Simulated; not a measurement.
# Atoms in LuI₃O₉

LuI₃O₉, monoclinic, space group P2₁/c (No. 14), with a = 8.567 Å, b = 5.914 Å, c = 16.110 Å and β = 114.6°. The picture shows the structure after relaxing cell and atoms with PBEsol.

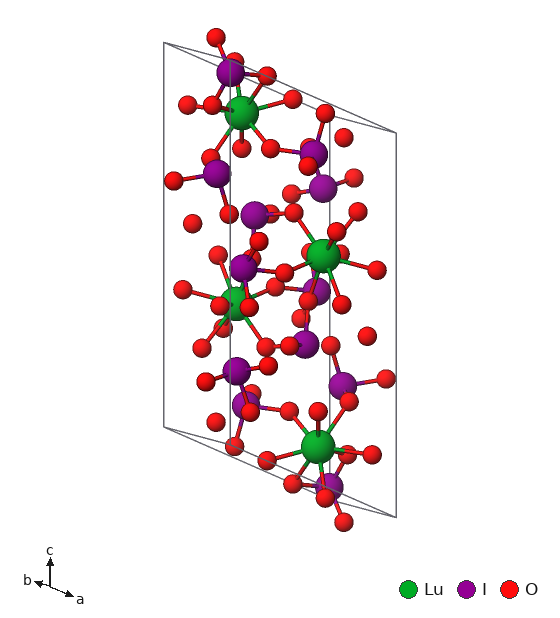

Thin lines mark the conventional cell. Atoms beyond the cell are drawn where they complete the neighbours of those inside.

**How many O atoms surround each Lu, and how far away?** Eight O, seven at 2.24–2.36 Å and one at 2.64 Å.

**How many O atoms surround each I, and how far away?** Three O, 1.82–1.87 Å away.

The structure is taken as given: this run doesn't tell whether it is the form that the compound takes at room conditions.

Measured cost: 9 min on 8 threads of AMD EPYC 9R45 (Zen 5), shared host (cell relaxation, PBEsol, LuI3O9, 52 atoms, k-mesh 4×5×2, cutoff 420 eV).
